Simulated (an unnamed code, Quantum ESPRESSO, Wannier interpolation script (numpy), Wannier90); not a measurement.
# Fe: intrinsic Hall effects, part 2 of 4

How large a transverse current does the Berry curvature of Fe drive, and how does it follow the filling?

Quantum ESPRESSO and Wannier90; PBE, plane waves, spinors with spin–orbit coupling; Wannier interpolation.

So far. Step 2 (Self-consistent run): The run ends ferromagnetic, in the typed pattern.

## (7) Check of the interpolation

Level of this step: PBE plane-wave DFT on spinors with spin-orbit coupling, PseudoDojo norm-conserving fully relativistic potentials; Wannier interpolation (Wannier90).

Before any sum the model is held against the path.

The input, w.win:

```
(the same file with)
geninterp = true
```

The run is started by

```
$ OMP_NUM_THREADS=1 postw90.x w > geninterp.out
```

Log:

```text
[excerpt: banners, tables of k-points and intermediate centres left out]
                                    SYSTEM
                                    ------
                              Lattice Vectors (Ang)
                    a_1    -1.420163   1.420163   1.420163
                    a_2     1.420163  -1.420163   1.420163
                    a_3     1.420163   1.420163  -1.420163
                   Unit Cell Volume:      11.45710  (Ang^3)
                        Reciprocal-Space Vectors (Ang^-1)
                    b_1     0.000000   2.212135   2.212135
                    b_2     2.212135   0.000000   2.212135
                    b_3     2.212135   2.212135   0.000000
 *----------------------------------------------------------------------------*
 |   Site       Fractional Coordinate          Cartesian Coordinate (Ang)     |
 +----------------------------------------------------------------------------+
 | fe   1   0.00000   0.00000   0.00000   |    0.00000   0.00000   0.00000    |
 *----------------------------------------------------------------------------*
 *-------------------------------- POSTW90 -----------------------------------*
 |  Number of Wannier Functions               :                18             |
 |  Number of electrons per state             :                 1             |
 |  Scissor shift applied to conduction bands :             0.000             |
 |  Number of valence bands                   :       not defined             |
 |  Fermi energy (eV)                         :             0.000             |
 |  Output verbosity (1=low, 5=high)          :                 1             |
 |  Timing Level (1=low, 5=high)              :                 1             |
 |  Optimisation (0=memory, 3=speed)          :                 3             |
[... cut ...]
 |  Global interpolation k-points defined     :                 F             |
 *----------------------------------------------------------------------------*
 *----------------------------------------------------------------------------*
 *------------------------Generic Band Interpolation--------------------------*
 |  Compute Properties at given k-points      :                 T             |
 |  Calculate band gradients                  :                 F             |
 |  Write data into a single file             :                 T             |
 *----------------------------------------------------------------------------*
 *---------------------------------- K-MESH ----------------------------------*
 +----------------------------------------------------------------------------+
 |                    Distance to Nearest-Neighbour Shells                    |
 |                    ------------------------------------                    |
 |          Shell             Distance (Ang^-1)          Multiplicity         |
 |          -----             -----------------          ------------         |
 +----------------------------------------------------------------------------+
 | The b-vectors are chosen automatically                                     |
 | The following shells are used:                       1                     |
 +----------------------------------------------------------------------------+
 |                        Shell   # Nearest-Neighbours                        |
 |                        -----   --------------------                        |
 |                          1              12                                 |
 +----------------------------------------------------------------------------+
 | Completeness relation is fully satisfied [Eq. (B1), PRB 56, 12847 (1997)]  |
 +----------------------------------------------------------------------------+
 |                  b_k Vectors (Ang^-1) and Weights (Ang^2)                  |
 |                  ----------------------------------------                  |
 |            No.         b_k(x)      b_k(y)      b_k(z)        w_b           |
 |            ---        --------------------------------     --------        |
 +----------------------------------------------------------------------------+
 |                           b_k Directions (Ang^-1)                          |
 |                           -----------------------                          |
 |            No.           x           y           z                         |
 |            ---        --------------------------------                     |
 +----------------------------------------------------------------------------+
 Reading restart information from file w.chk :
 written on   at 22:04:51 ... done
 *---------------------------------------------------------------------------*
 |                      Generic Band Interpolation routines                  |
 *---------------------------------------------------------------------------*
 |                                All done.                                  |
 *---------------------------------------------------------------------------*
 All done: postw90 exiting
```

Wannier model against the run's bands. The electronic bands at the labelled points (eV, zero at the Fermi level; # counts the bands kept):

```
point     #5     #6     #7     #8     #9    #10    #11    #12
    Γ  -2.29  -1.15  -1.14  -0.28  -0.26  -0.23   1.85   1.85
    H   0.06   0.10   0.13   2.43   2.47   2.50  10.82  10.84
    N  -1.07  -0.94   0.36   0.49   0.51   1.69   2.12   2.79
    Γ  -2.29  -1.15  -1.14  -0.28  -0.26  -0.23   1.85   1.85
    P  -1.79  -1.78  -0.92  -0.92   2.15   2.15   9.37   9.38
    H   0.06   0.10   0.13   2.43   2.47   2.50  10.82  10.84
```

The same for DFT:

```
point     #5     #6     #7     #8     #9    #10   #11   #12
    Γ  -2.29  -1.15  -1.14  -0.28  -0.26  -0.23  1.85  1.85
    H   0.06   0.10   0.13   2.43   2.47   2.50  9.71  9.75
    N  -1.07  -0.94   0.36   0.51   0.54   1.69  2.12  2.77
    Γ  -2.29  -1.15  -1.14  -0.28  -0.26  -0.23  1.85  1.85
    P  -1.76  -1.76  -0.91  -0.91   2.17   2.17  8.57  8.60
    H   0.06   0.10   0.13   2.43   2.47   2.50  9.71  9.75
```

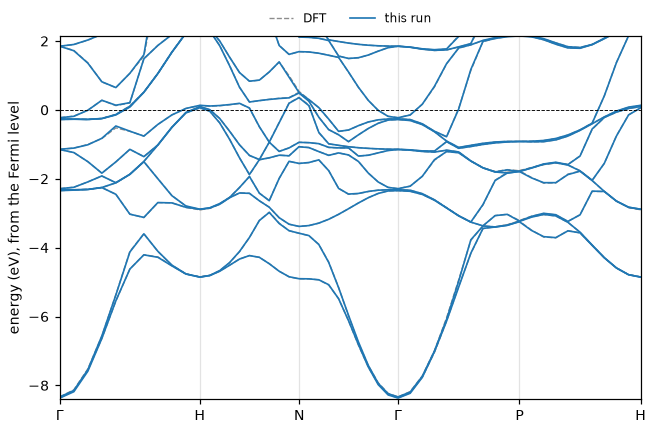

Electronic bands along the path; dashed: DFT.

Numbers from this step:

```
miss along the path near the Fermi energy, r.m.s.  : 0.0071 eV
miss along the path near the Fermi energy, largest : 0.0553 eV
```

## (8) Hall conductivity by postw90

postw90 sums the same curvature point by point at zero temperature, here on a coarse mesh as a check of size and sign.

The input, w.win:

```
(the same file with)
berry = true
berry_task = ahc
berry_kmesh = 63 63 63
berry_curv_adpt_kmesh = 3
berry_curv_adpt_kmesh_thresh = 100
fermi_energy_min = 17.3379
fermi_energy_max = 19.3379
fermi_energy_step = 0.1
```

The run is started by

```
$ OMP_NUM_THREADS=1 mpirun -n 16 postw90.x w > ahc.out
```

Log:

```text
[excerpt: banners, tables of k-points and intermediate centres left out]
                                    SYSTEM
                                    ------
                              Lattice Vectors (Ang)
                    a_1    -1.420163   1.420163   1.420163
                    a_2     1.420163  -1.420163   1.420163
                    a_3     1.420163   1.420163  -1.420163
                   Unit Cell Volume:      11.45710  (Ang^3)
                        Reciprocal-Space Vectors (Ang^-1)
                    b_1     0.000000   2.212135   2.212135
                    b_2     2.212135   0.000000   2.212135
                    b_3     2.212135   2.212135   0.000000
 *----------------------------------------------------------------------------*
 |   Site       Fractional Coordinate          Cartesian Coordinate (Ang)     |
 +----------------------------------------------------------------------------+
 | fe   1   0.00000   0.00000   0.00000   |    0.00000   0.00000   0.00000    |
 *----------------------------------------------------------------------------*
 *-------------------------------- POSTW90 -----------------------------------*
 |  Number of Wannier Functions               :                18             |
 |  Number of electrons per state             :                 1             |
 |  Scissor shift applied to conduction bands :             0.000             |
 |  Number of valence bands                   :       not defined             |
 |  Fermi energy     :      21 steps from   17.338 to   19.338 eV             |
 |  Output verbosity (1=low, 5=high)          :                 1             |
 |  Timing Level (1=low, 5=high)              :                 1             |
 |  Optimisation (0=memory, 3=speed)          :                 3             |
[... cut ...]
 ==========     5.0114     5.0114  -559.8009
 Fermi energy (ev):   18.3379
  Points triggering refinement:  192( 0.08%)
 AHC (S/cm)       x          y          z
 ==========     0.1531     0.1531  -720.2998
 Fermi energy (ev):   18.4379
  Points triggering refinement:  152( 0.06%)
 AHC (S/cm)       x          y          z
 ==========    -0.4902    -0.4902  -547.6129
 Fermi energy (ev):   18.5379
  Points triggering refinement:  120( 0.05%)
 AHC (S/cm)       x          y          z
 ==========     0.2190     0.2190  -529.6614
 Fermi energy (ev):   18.6379
  Points triggering refinement:  112( 0.04%)
 AHC (S/cm)       x          y          z
 ==========    -0.6976    -0.6976  -583.7322
 Fermi energy (ev):   18.7379
  Points triggering refinement:   64( 0.03%)
 AHC (S/cm)       x          y          z
 ==========     0.5524     0.5524  -456.2761
 Fermi energy (ev):   18.8379
  Points triggering refinement:   40( 0.02%)
 AHC (S/cm)       x          y          z
 ==========    -0.3989    -0.3989  -400.4475
 Fermi energy (ev):   18.9379
  Points triggering refinement:   40( 0.02%)
 AHC (S/cm)       x          y          z
 ==========    -0.3204    -0.3204  -394.5086
 Fermi energy (ev):   19.0379
  Points triggering refinement:   16( 0.01%)
 AHC (S/cm)       x          y          z
 ==========    -0.0055    -0.0055  -379.1798
 Fermi energy (ev):   19.1379
  Points triggering refinement:    8( 0.00%)
 AHC (S/cm)       x          y          z
 ==========    -0.0075    -0.0075  -344.1001
 Fermi energy (ev):   19.2379
  Points triggering refinement:   40( 0.02%)
 AHC (S/cm)       x          y          z
 ==========    -0.2602    -0.2602  -340.5988
 Fermi energy (ev):   19.3379
  Points triggering refinement:   80( 0.03%)
 AHC (S/cm)       x          y          z
 ==========    -0.7331    -0.7331  -298.6276
 All done: postw90 exiting
```

T = 0 K, mesh [63, 63, 63]. Table of anomalous Hall conductivity by shift of the Fermi energy, zero at the Fermi energy typed for the model:

```
shift of the Fermi energy (eV)  yz = zx (S/cm)  xy (S/cm)
                        -1.000           -12.3      -1189
                        -0.900            -8.9       95.2
                        -0.800             0.9        388
                        -0.700             5.4        327
                        -0.600             1.1       26.4
                        -0.500            -1.1       -140
                        -0.400            -1.1       -319
                        -0.300             1.5       -699
                        -0.200               0       -560
                        -0.100               5       -560
                         0.000             0.2       -720
                         0.100            -0.5       -548
                         0.200             0.2       -530
                         0.300            -0.7       -584
                         0.400             0.6       -456
                         0.500            -0.4       -400
                         0.600            -0.3       -394
                         0.700               0       -379
                         0.800               0       -344
                         0.900            -0.3       -341
                         1.000            -0.7       -299
```

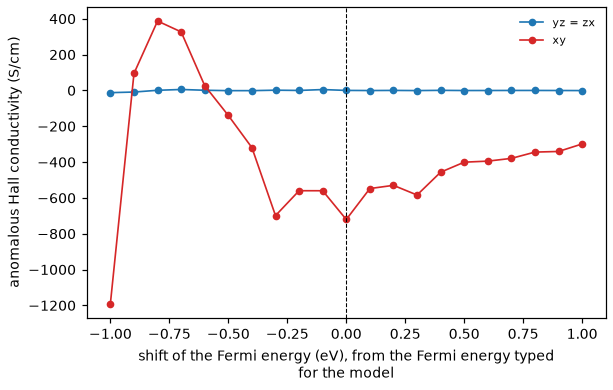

Anomalous Hall conductivity against shift of the Fermi energy.

The scan is centred on the Fermi energy typed for the model. At zero temperature and on this coarse mesh it is a rough check: at zero shift it gives (0, 0, -720) S/cm, and the dense sum at 300 K, made further on, gives (0, 0, -715).

## (9) Orbital magnetisation by postw90

The orbital magnetisation comes from the same model with one more set of matrix elements.

The input, w.win:

```
(the same file with)
berry = true
berry_task = morb
berry_kmesh = 77 77 77
fermi_energy = 18.3379
```

The run is started by

```
$ OMP_NUM_THREADS=1 mpirun -n 16 postw90.x w > morb.out
```

Log:

```text
[excerpt: banners, tables of k-points and intermediate centres left out]
                                    SYSTEM
                                    ------
                              Lattice Vectors (Ang)
                    a_1    -1.420163   1.420163   1.420163
                    a_2     1.420163  -1.420163   1.420163
                    a_3     1.420163   1.420163  -1.420163
                   Unit Cell Volume:      11.45710  (Ang^3)
                        Reciprocal-Space Vectors (Ang^-1)
                    b_1     0.000000   2.212135   2.212135
                    b_2     2.212135   0.000000   2.212135
                    b_3     2.212135   2.212135   0.000000
 *----------------------------------------------------------------------------*
 |   Site       Fractional Coordinate          Cartesian Coordinate (Ang)     |
 +----------------------------------------------------------------------------+
 | fe   1   0.00000   0.00000   0.00000   |    0.00000   0.00000   0.00000    |
 *----------------------------------------------------------------------------*
 *-------------------------------- POSTW90 -----------------------------------*
 |  Number of Wannier Functions               :                18             |
 |  Number of electrons per state             :                 1             |
 |  Scissor shift applied to conduction bands :             0.000             |
 |  Number of valence bands                   :       not defined             |
 |  Fermi energy (eV)                         :            18.338             |
 |  Output verbosity (1=low, 5=high)          :                 1             |
 |  Timing Level (1=low, 5=high)              :                 1             |
 |  Optimisation (0=memory, 3=speed)          :                 3             |
[... cut ...]
 |  Upper eigenvalue for optical responses    :            22.007             |
 |  Using global smearing parameters                                          |
 |  Grid size                                 :    77 x  77 x  77             |
 |  Adaptive refinement                       :              none             |
 *----------------------------------------------------------------------------*
 *---------------------------------- K-MESH ----------------------------------*
 +----------------------------------------------------------------------------+
 |                    Distance to Nearest-Neighbour Shells                    |
 |                    ------------------------------------                    |
 |          Shell             Distance (Ang^-1)          Multiplicity         |
 |          -----             -----------------          ------------         |
 +----------------------------------------------------------------------------+
 | The b-vectors are chosen automatically                                     |
 | The following shells are used:                       1                     |
 +----------------------------------------------------------------------------+
 |                        Shell   # Nearest-Neighbours                        |
 |                        -----   --------------------                        |
 |                          1              12                                 |
 +----------------------------------------------------------------------------+
 | Completeness relation is fully satisfied [Eq. (B1), PRB 56, 12847 (1997)]  |
 +----------------------------------------------------------------------------+
 |                  b_k Vectors (Ang^-1) and Weights (Ang^2)                  |
 |                  ----------------------------------------                  |
 |            No.         b_k(x)      b_k(y)      b_k(z)        w_b           |
 |            ---        --------------------------------     --------        |
 +----------------------------------------------------------------------------+
 |                           b_k Directions (Ang^-1)                          |
 |                           -----------------------                          |
 |            No.           x           y           z                         |
 |            ---        --------------------------------                     |
 +----------------------------------------------------------------------------+
 Reading restart information from file w.chk :
 written on   at 22:04:51 ... done
 Reading overlaps from w.mmn in get_AA_R
 Reading overlaps from w.mmn in get_BB_R
 Reading uHu overlaps from w.uHu in get_CC_R
 Properties calculated in module  b e r r y
   * Orbital magnetization
 Interpolation grid: 77 77 77
 Fermi energy (ev) =   18.337900
 M_orb (bohr magn/cell)        x          y          z
 ======================     -0.0000000000    -0.0000000001    -0.0657908354
 All done: postw90 exiting
```

M_orb = (0.0000, 0.0000, -0.0658) μB a cell, in postw90's sign (it counts the electron's negative charge, so orbital angular momentum parallel to the spin gives a negative number along the spin axis). The atom-centred orbital moment of the model is 0.055 μB; the modern theory also counts itinerant currents.

(Part 2 of 4 ends here.)

[Logs and program files are shortened in this print: banners, set-up blocks, solver, clock and traceback lines can be left out without a mark of their own.]

[Logs are printed without paths, hosts, clocks, repeated set-up lines and the standing remarks that a program may print on its own settings, such as how far it seeks lower states.]

[Hosts, paths, dates, database ids (printed as entryN), source tags and the programs' standing remarks are cut or masked in the printed files.]

[Where a cell is said to come from a database of computed structures, the database is the Materials Project.]

[Lattice constants of own cells that a recipe calls measured were typed without a cited source.]

[This study's Quantum ESPRESSO runs used version 7.5.]
